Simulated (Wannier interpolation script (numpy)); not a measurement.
# Fe: anomalous Hall effect against filling

Fe in the cubic space group Im3̄m; a = 2.886 Å. The ferromagnetic state has a spin moment of 2.36 μB an atom. The run is a PBE calculation with spin–orbit coupling in Quantum ESPRESSO; Wannier functions (7 × 7 × 7 k-points) carry it to the 154 × 154 × 154 points of the sum, with Fermi occupations at 300 K. Moments lie along a cube edge. The conductivity is counted along the magnetisation, which points against the majority spins.

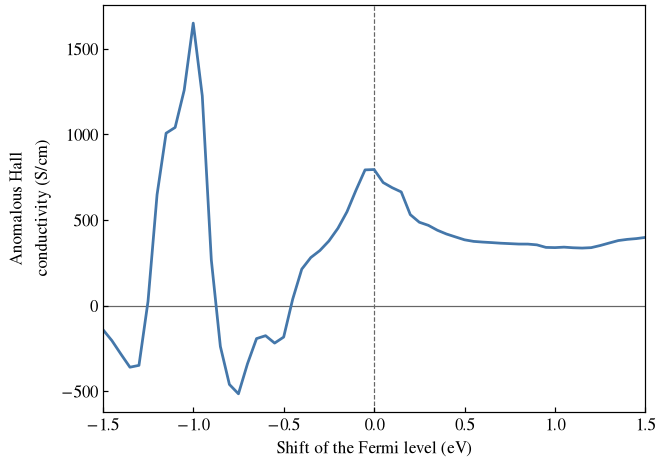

At the Fermi level the anomalous Hall conductivity is 795 S/cm. Within 0.1 eV to either side it lies between 675 and 795 S/cm. The sign changes at about −1.25, −0.85 and −0.45 eV. The curve lies farthest from zero at −1.00 eV, with 1650 S/cm. Other potentials or Wannier functions can move such values by a tenth or more. Small kinks in the curve can come from the finite mesh. About 1030 S/cm is measured for bulk iron, as quoted by X. Wang and co-workers, arXiv:0708.0858 (2007), who compute 753 S/cm with moments along a cube edge. The value here has the measured sign and is 0.8 times the measured size. The shift moves the filling alone; the bands stay those of the pure crystal. What impurities add to the effect isn't part of this sum.

Wall times in the study that this comes from, which may hold more runs than are used here (PBE, spin-orbit, Fe, 1 atom, cutoff 1047.6 eV), on shared hosts:

| program | run | k-mesh | hardware | wall time |
| --- | --- | --- | --- | --- |
| Quantum ESPRESSO's pw.x | SCF | 10×10×10 | 4 MPI ranks of Intel Xeon Platinum 8488C (Sapphire Rapids) | 25 s |
| Quantum ESPRESSO's pw.x | states at fixed density | 7×7×7 | 4 MPI ranks of Intel Xeon Platinum 8488C (Sapphire Rapids) | 74 s |
| Wannier interpolation script | sums over meshes up to 154×154×154 | 7×7×7 | 4 threads of Intel Xeon Platinum 8488C (Sapphire Rapids) | 2 min |

Each time is that of one step. Some steps read the files of earlier runs, which need not all be listed here.
